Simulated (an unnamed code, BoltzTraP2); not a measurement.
# Strain and the band edges of ZnCdSe2

What does a small strain do to the gap and valleys of ZnCdSe2? The cell was relaxed beforehand at this level; its volume lies 6.0 % under that of the starting entry.

Method: DFT PBEsol, scalar-relativistic, plane waves, PAW, in the unnamed code.

### 1. Set-up

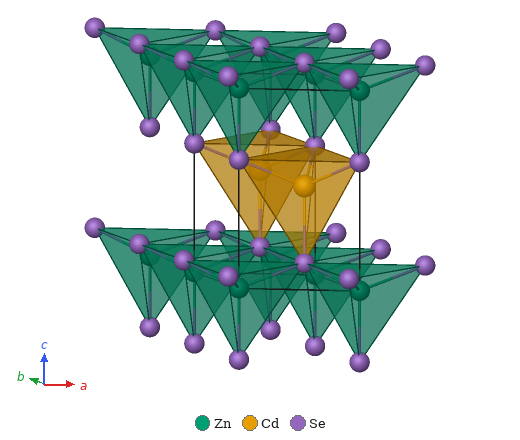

The starting structure, seen slightly off an axis (zinc teal, cadmium orange, selenium purple). 1×2×1 cells are drawn. Some periodic images of atoms are drawn too.

### 2. Tight relaxation

The runs that follow take small differences, which need a base closer to rest than an ordinary relaxation gives.

The input, input.yaml:

```yaml
crystal:
  lattice:
    - [4.1248590168, -2.818e-07, 0.0]
    - [-2.0624292643, 3.5722328365, 0.0]
    - [0.0, 0.0, 6.8299942149]
  atoms:
    - { symbol: Zn, position: [0.0, 0.0, 0.0011783398] }
    - { symbol: Cd, position: [0.6666666667, 0.3333333333, 0.4934456776] }
    - { symbol: Se, position: [0.6666666667, 0.3333333333, 0.1092564984] }
    - { symbol: Se, position: [0.0, 0.0, 0.6441194841] }
kpoints:
  mp_grid: { grid: [12, 12, 6] }
hamiltonian:
  xc: pbesol
scf:
  occupations: { method: fixed }
output:
  forces: true
  stress: true
  eigenvalues: true
relax:
  adjacent_minimum: "off"
  f_tol: 0.001
  max_steps: 60
  cell: { stress_tol: 0.01 }
```

Started as:

```bash
$ dft run input.yaml --threads 2 --pin off --max-ram 5120MiB --backend cpu --events-out ev --progress --plain --runs-dir out
```

Numbers of over 12 decimals in the logs are rounded to 6 here.

The log of the run:

```text
Engine: dft, x86_64-unknown-linux-gnu
Pseudopotentials: kind: paw
Pseudopotential: Zn, paw, valence charge 12, recommended cutoff 420 eV (normal), Zn.paw
Pseudopotential: Cd, paw, valence charge 20, recommended cutoff 420 eV (normal), Cd.paw
Pseudopotential: Se, paw, valence charge 16, recommended cutoff 420 eV (normal), Se.paw
Functional definition: PBEsol
  exchange = pbesol_x
[...]
cell:  # Å, volume = 100.5938 Å³
    - [4.123569, -2.817430321787002e-7, 0]
    - [-2.061784, 3.571115, 0]
    - [0, 0, 6.831158]
  atoms:
    - { symbol: Zn, position: [-2.775557561562891e-17, 0, 0.0011642] }
    - { symbol: Cd, position: [0.666667, 0.333333, 0.493326] }
    - { symbol: Se, position: [0.666667, 0.333333, 0.109313] }
    - { symbol: Se, position: [-2.7755575615628914e-17, 0, 0.644197] }
[key lines of the parts left out:]
SCF converged after 6 iterations
Free energy (F): -22315.756186 eV
Fermi energy:    7.304993 eV
P = ⅓ Tr σ = 0.0003 GPa (0.003 kbar)
```

Wall time 67 s (2 threads of AMD EPYC 7R43, shared host); peak memory 0.62 GiB; 2.2 min of CPU time.

Little changed from the start: no atom moved by 0.005 Å and no cell edge by 0.1 %.

Numbers from this step:

* free energy: -22315.7562 eV
* pressure: 2.75e-4 GPa
* energy per atom: -5578.9390 eV
* volume per atom: 25.15 Å³
* VBM k: 0, 0, 0
* CBM k: 0, 0, 0
* gap on the ground-state mesh: 0.6560 eV
* direct gap on the ground-state mesh: 0.6560 eV

### 3. Curvature at the band edges

Central differences along 13 directions give the curvature at each extremum. Two step lengths are used, which the caption names.

The input, input.yaml:

```yaml
crystal:
  lattice:
    - [4.1235685875, -2.817e-07, 0.0]
    - [-2.0617840497, 3.5711152919, 0.0]
    - [0.0, 0.0, 6.8311577852]
  atoms:
    - { symbol: Zn, position: [0.0, 0.0, 0.0011641996] }
    - { symbol: Cd, position: [0.6666666667, 0.3333333333, 0.4933257001] }
    - { symbol: Se, position: [0.6666666667, 0.3333333333, 0.1093128349] }
    - { symbol: Se, position: [0.0, 0.0, 0.6441972654] }
kpoints:
  mp_grid: { grid: [12, 12, 6] }
hamiltonian:
  xc: pbesol
scf:
  occupations: { method: gaussian, width: 0.01 }
  n_extra_bands: 10
output:
  eigenvalues: true
  eigenstates:
    kpoints:
      - [0.0, 0.0, 0.0]
      - [0.005250291, -0.002625145, 0.0]
      - [0.0, 0.004546885, 0.0]
      - [0.0, 0.0, 0.0086977]
      - [0.003712516, 0.001358876, 0.0]
      - [0.003712516, -0.005071391, 0.0]
      - [0.003712516, -0.001856258, 0.006150203]
      - [0.003712516, -0.001856258, -0.006150203]
      [... 98 more points cut here ...]
checkpoint:
  read: start.run
  write: ck
  compress: false
  write_wavefunctions: false
  write_every: 100000
```

The log of the run:

```text
Warning: checkpoint.read: basis.xc_grid differs: saved 2, current 1 (points along each axis for each point of the dense box; where the key is left out runs that use forces, runs that use the stress, dielectric runs by a finite field, finite-displacement phonons, runs of phonons.displacement_patterns under a GGA or a meta-GGA, phonons by method: dfpt, dielectric runs by the response, runs on support functions, runs on [...]
[...]
--- Band table (eV; the first three rows and the last of 100) ---
  k-point 0: bands = [... 28 lower, 6.2915, 7.0377, 7.3050, 7.3050, 7.9610, 9.5371, 12.8766, 12.8766, ... 6 higher]
  k-point 1: bands = [... 28 lower, 6.3337, 6.3337, 7.2508, 7.2508, 8.5912, 9.6234, 12.8332, 12.9140, ... 6 higher]
  k-point 2: bands = [... 28 lower, 6.4369, 6.4369, 7.1238, 7.1238, 9.1735, 9.9261, 12.5057, 13.0165, ... 6 higher]
  k-point 99: bands = [... 28 lower, 4.1887, 4.7138, 5.8484, 5.9939, 10.7647, 10.9236, 12.6206, 13.2138, ... 6 higher]
[key lines of the parts left out:]
SCF converged after 2 iterations
Free energy (F): -22315.756214 eV
Fermi energy:    7.633026 eV
```

Elapsed: 29 s, on 2 threads; peak memory 0.62 GiB.

This step gave:

* energy per atom: -5578.9391 eV
* gap: 0.656 eV
* least direct gap at the extrema: 0.656 eV

Principal masses from central differences at 0.008 and 0.03 1/Å; none where several bands meet, where no mass tensor could be fitted or where the gap at the point is too small for a parabola. Band extrema:

| band | point | k1 | k2 | k3 | valleys in the zone | degeneracy | E - E_VBM (eV) | direct gap there (eV) | m1 (m_e) | m2 (m_e) | m3 (m_e) | DOS mass of one valley (m_e) | conductivity mass (m_e) | non-parabolicity (1/eV) |
| --- | --- | --- | --- | --- | --- | --- | --- | --- | --- | --- | --- | --- | --- | --- |
| conduction | Γ | 0 | 0 | 0 | 1 | 1 | 0.656 | 0.656 | 0.0682 | 0.0682 | 0.0747 | 0.0703 | 0.0702 | 1.3 |
| valence | Γ | 0 | 0 | 0 | 1 | 2 | 0 | 0.656 | - | - | - | - | - | - |

The refined gap is 0.656 eV, within a few meV of the value on the ground-state mesh.

### 4. Strained cell: uniform, +0.5 %

Uniform scaling of the cell gives the volume potentials and the stiffness against it.

The cell differs from the one that the last finished run ended in (a 4.124 → 4.144 Å, b 4.124 → 4.144 Å, c 6.831 → 6.865 Å).

The input, input.yaml:

```yaml
crystal:
  lattice:
    - [4.1441864304, -2.832e-07, 0.0]
    - [-2.07209297, 3.5889708683, 0.0]
    - [0.0, 0.0, 6.8653135741]
  atoms:
    - { symbol: Zn, position: [0.0, 0.0, 0.0011641996] }
    - { symbol: Cd, position: [0.6666666667, 0.3333333333, 0.4933257001] }
    - { symbol: Se, position: [0.6666666667, 0.3333333333, 0.1093128349] }
    - { symbol: Se, position: [0.0, 0.0, 0.6441972654] }
kpoints:
  mp_grid: { grid: [6, 6, 4] }
hamiltonian:
  xc: pbesol
scf:
  occupations: { method: gaussian, width: 0.01 }
  n_extra_bands: 8
output:
  forces: true
  stress: true
  eigenvalues: true
  eigenstates: { kpoints: [[0.0, 0.0, 0.0], [0.0, 0.0, 0.0]] }
  write_potential: true
  volumetric_format: npy
relax:
  adjacent_minimum: "off"
  f_tol: 0.002
  max_steps: 30
```

The log of the run:

```text
[...]
--- Relaxed structure (3 steps of the walk, 3 accepted, 0 SCFs on fresh bases) ---
  F+E_penalty+E_count = -22315.74614348 eV   max|allowed force component| = 1.711e-3 eV/Å
  atoms:
    - { symbol: Zn, position: [-2.7755575615628914e-17, 0, 0.000765148] }
    - { symbol: Cd, position: [0.666667, 0.333333, 0.493785] }
    - { symbol: Se, position: [0.666667, 0.333333, 0.109568] }
    - { symbol: Se, position: [-2.7755575615628914e-17, 0, 0.643883] }
[key lines of the parts left out:]
SCF converged after 5 iterations
Free energy (F): -22315.746143 eV
Fermi energy:    7.400875 eV
P = ⅓ Tr σ = -0.8120 GPa (-8.120 kbar)
```

Run time: 13 s. Hardware: 2 threads; peak memory 0.47 GiB; 26 s of CPU time.

Hardly anything moved in the relaxation; the energy changed by under 0.2 meV an atom.

From the run's Fermi level; bands 1 to 32 are filled. Levels at the listed points:

| k1 | k2 | k3 | band 30 (eV) | band 31 (eV) | band 32 (eV) | band 33 (eV) | band 34 (eV) | band 35 (eV) |
| --- | --- | --- | --- | --- | --- | --- | --- | --- |
| 0 | 0 | 0 | -0.5673 | -0.3094 | -0.3094 | 0.3093 | 1.904 | 5.273 |
| 0 | 0 | 0 | -0.5673 | -0.3094 | -0.3094 | 0.3093 | 1.904 | 5.273 |

The pressure is -0.81 GPa.

### 5. Strained cell: uniform, -0.5 %

The opposite sign, so that central differences cancel the even orders.

The cell differs from the one that the last finished run ended in (a 4.144 → 4.103 Å, b 4.144 → 4.103 Å, c 6.865 → 6.797 Å).

input.yaml, as its differences from that of step 4:

```diff
@@ -2,5 +2,5 @@
   lattice:
-    - [4.1441864304, -2.832e-07, 0.0]
-    - [-2.07209297, 3.5889708683, 0.0]
-    - [0.0, 0.0, 6.8653135741]
+    - [4.1029507445, -2.803e-07, 0.0]
+    - [-2.0514751295, 3.5532597154, 0.0]
+    - [0.0, 0.0, 6.7970019963]
   atoms:
```

The log of the run:

```text
[...]
Crystal: 4 atoms, lattice volume = 99.092 Å³
Basis set: ecut = 420 eV, 1943 PW (Γ), exchange–correlation on 60×60×96 points (8 copies of the dense FFT grid, shifted against one another)
Bands: 40, of which v1, the nominal top of the filled ones, is band 32 counted from 1 (31 counted from 0)
Symmetry: 6 space group operations
[...]
--- Relaxed structure (3 steps of the walk, 3 accepted, 0 SCFs on fresh bases) ---
  F+E_penalty+E_count = -22315.74587199 eV   max|allowed force component| = 9.474e-4 eV/Å
  atoms:
    - { symbol: Zn, position: [-2.775219732472267e-17, 0, 0.0015204] }
    - { symbol: Cd, position: [0.666667, 0.333333, 0.492853] }
    - { symbol: Se, position: [0.666667, 0.333333, 0.109089] }
    - { symbol: Se, position: [-2.775234827321264e-17, 0, 0.644538] }
[key lines of the parts left out:]
SCF converged after 5 iterations
Free energy (F): -22315.745872 eV
Fermi energy:    7.874070 eV
P = ⅓ Tr σ = 0.8873 GPa (8.873 kbar)
```

Run time: 13 s. Hardware: 2 threads; peak memory 0.48 GiB; 26 s of CPU time.

Hardly anything moved in the relaxation; the energy changed by under 0.2 meV an atom.

From the run's Fermi level; bands 1 to 32 are filled. Levels at the listed points:

| k1 | k2 | k3 | band 30 (eV) | band 31 (eV) | band 32 (eV) | band 33 (eV) | band 34 (eV) | band 35 (eV) |
| --- | --- | --- | --- | --- | --- | --- | --- | --- |
| 0 | 0 | 0 | -0.6238 | -0.3456 | -0.3456 | 0.3455 | 1.902 | 5.211 |
| 0 | 0 | 0 | -0.6238 | -0.3456 | -0.3456 | 0.3455 | 1.902 | 5.211 |

The pressure is 0.89 GPa.

### 6. Strained cell: along x, +0.5 %

A stretch along x gives the potentials and stresses for that axis.

The cell differs from the one that the last finished run ended in (a 4.103 → 4.144 Å, b 4.103 → 4.129 Å, c 6.797 → 6.831 Å).

input.yaml, as its differences from that of step 5:

```diff
@@ -2,5 +2,5 @@
   lattice:
-    - [4.1029507445, -2.803e-07, 0.0]
-    - [-2.0514751295, 3.5532597154, 0.0]
-    - [0.0, 0.0, 6.7970019963]
+    - [4.1441864304, -2.817e-07, 0.0]
+    - [-2.07209297, 3.5711152919, 0.0]
+    - [0.0, 0.0, 6.8311577852]
   atoms:
```

The log of the run:

```text
[...]
--- Relaxed structure (3 steps of the walk, 3 accepted, 0 SCFs on fresh bases) ---
  F+E_penalty+E_count = -22315.74945260 eV   max|allowed force component| = 1.558e-3 eV/Å
  atoms:
    - { symbol: Zn, position: [-0.0002777, -0.0005554, 0.00119651] }
    - { symbol: Cd, position: [0.666740, 0.333480, 0.493713] }
    - { symbol: Se, position: [0.665956, 0.331913, 0.109217] }
    - { symbol: Se, position: [0.000914765, 0.00182953, 0.643874] }
[key lines of the parts left out:]
SCF converged after 5 iterations
Free energy (F): -22315.749453 eV
Fermi energy:    7.559888 eV
P = ⅓ Tr σ = -0.2632 GPa (-2.632 kbar)
```

Wall time 26 s (2 threads); peak memory 0.52 GiB.

Step by step:

| step | energy less that of the first step (eV) | largest force component (eV/Å) |
| --- | --- | --- |
| 1 | 0.0000 | 0.0372 |
| 2 | -0.0002 | 0.0090 |
| 3 | -0.0002 | 0.0016 |

The run keeps the 2 symmetry operations that it works with, so distortions that break them were not tested.

The relaxed structure:

```xyz
4
Lattice="4.1442 0.0000 0.0000 -2.0721 3.5711 0.0000 0.0000 0.0000 6.8312" Properties=species:S:1:pos:R:3 pbc="T T T"
Zn    0.0000   -0.0020    0.0082
Cd    2.0721    1.1909    3.3726
Se    2.0721    1.1853    0.7461
Se    0.0000    0.0065    4.3984
```

From the run's Fermi level; bands 1 to 32 are filled. Levels at the listed points:

| k1 | k2 | k3 | band 30 (eV) | band 31 (eV) | band 32 (eV) | band 33 (eV) | band 34 (eV) | band 35 (eV) |
| --- | --- | --- | --- | --- | --- | --- | --- | --- |
| 0 | 0 | 0 | -0.5827 | -0.339 | -0.3199 | 0.3199 | 1.884 | 5.217 |
| 0 | 0 | 0 | -0.5827 | -0.339 | -0.3199 | 0.3199 | 1.884 | 5.217 |

First to last step the energy falls by 0.000 eV; the largest move, 0.007 Å, is that of Se4.

### 7. Strained cell: along x, -0.5 %

The opposite sign, so that central differences cancel the even orders.

The cell differs from the one that the last finished run ended in (a 4.144 → 4.103 Å, b 4.129 → 4.118 Å, γ 120.1 → 119.9°).

input.yaml, as its differences from that of step 6:

```diff
@@ -2,4 +2,4 @@
   lattice:
-    - [4.1441864304, -2.817e-07, 0.0]
-    - [-2.07209297, 3.5711152919, 0.0]
+    - [4.1029507445, -2.817e-07, 0.0]
+    - [-2.0514751295, 3.5711152919, 0.0]
     - [0.0, 0.0, 6.8311577852]
```

The log of the run:

```text
[...]
Crystal: 4 atoms, lattice volume = 100.091 Å³
Basis set: ecut = 420 eV, 1959 PW (Γ), exchange–correlation on 60×60×96 points (8 copies of the dense FFT grid, shifted against one another)
Bands: 40, of which v1, the nominal top of the filled ones, is band 32 counted from 1 (31 counted from 0)
Symmetry: 2 space group operations
[...]
--- Relaxed structure (4 steps of the walk, 4 accepted, 0 SCFs on fresh bases) ---
  F+E_penalty+E_count = -22315.74929661 eV   max|allowed force component| = 1.473e-3 eV/Å
  atoms:
    - { symbol: Zn, position: [0.000279087, 0.000558175, 0.0010325] }
    - { symbol: Cd, position: [0.666544, 0.333089, 0.492906] }
    - { symbol: Se, position: [0.667441, 0.334882, 0.109510] }
    - { symbol: Se, position: [-0.00093093, -0.00186186, 0.644551] }
[key lines of the parts left out:]
SCF converged after 4 iterations
Free energy (F): -22315.749297 eV
Fermi energy:    7.720276 eV
P = ⅓ Tr σ = 0.2827 GPa (2.827 kbar)
```

Elapsed: 33 s, on 2 threads; peak memory 0.53 GiB; 66 s of CPU time.

The steps of the relaxation:

| step | energy less that of the first step (eV) | largest force component (eV/Å) |
| --- | --- | --- |
| 1 | 0.0000 | 0.0388 |
| 2 | -0.0002 | 0.0117 |
| 3 | -0.0003 | 0.0021 |
| 4 | -0.0003 | 0.0015 |

The run keeps the 2 symmetry operations that it works with, so distortions that break them were not tested.

Final coordinates:

```
Zn Cd Se
1.0
     4.10295    0.00000    0.00000
    -2.05148    3.57112    0.00000
     0.00000    0.00000    6.83116
Zn Cd Se
1 1 2
Direct
  0.00028 0.00056 0.00103
  0.66654 0.33309 0.49291
  0.66744 0.33488 0.10951
  0.99907 0.99814 0.64455
```

From the run's Fermi level; bands 1 to 32 are filled. Levels at the listed points:

| k1 | k2 | k3 | band 30 (eV) | band 31 (eV) | band 32 (eV) | band 33 (eV) | band 34 (eV) | band 35 (eV) |
| --- | --- | --- | --- | --- | --- | --- | --- | --- |
| 0 | 0 | 0 | -0.6182 | -0.3446 | -0.3249 | 0.3249 | 1.913 | 5.213 |
| 0 | 0 | 0 | -0.6182 | -0.3446 | -0.3249 | 0.3249 | 1.913 | 5.213 |

First to last step the energy falls by 0.000 eV; the largest move, 0.007 Å, is that of Se4.

(Part 1 of 2 ends here.)

[Launcher and loader lines and one remark on files are left out of these logs.]

[Logs are printed without paths, hosts, clocks, repeated set-up lines and the standing remarks that a program may print on its own settings, such as how far it seeks lower states.]

[Hosts, paths, dates, database ids (printed as entryN), source tags and the programs' standing remarks are cut or masked in the printed files.]
